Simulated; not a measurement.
# Relaxation around F on the N site in Si₃N₄

F on the N site in Si₃N₄, a crystal with space group P6₃/m: charge state +2, in a supercell of 126 atoms. The atoms were relaxed with PBEsol.

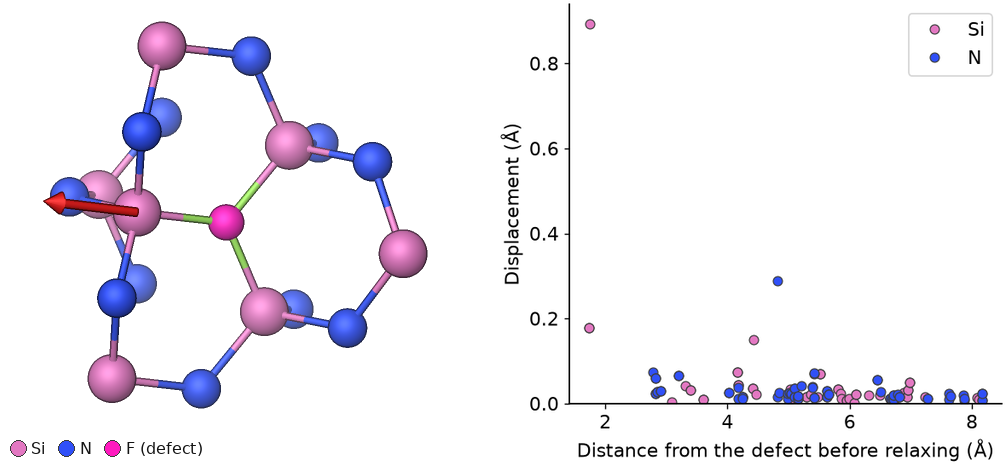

Left: the surroundings of the defect before relaxing, with arrows 2 times as long as the displacements. Right: how far each other atom moves.

The nearest neighbours of the F atom are three Si. Their distance from it grows from 1.74 to 2.15 Å on average. They don't all do so alike: afterwards they lie between 1.81 and 2.82 Å away. Six N from farther out come as near as that, 2.68–2.90 Å away. F itself leaves the site's centre by 0.19 Å. The largest displacement of another atom is 0.89 Å; beyond 4.4 Å, half the shortest distance between a defect and its periodic image, no atom moves by more than 0.29 Å.

The run (relaxation of atoms, PBEsol, Si54N71F, 126 atoms, charge +2, k-mesh 1×1×1, cutoff 420 eV) took 2.3 min on 8 threads of Arm Neoverse V2, shared host.
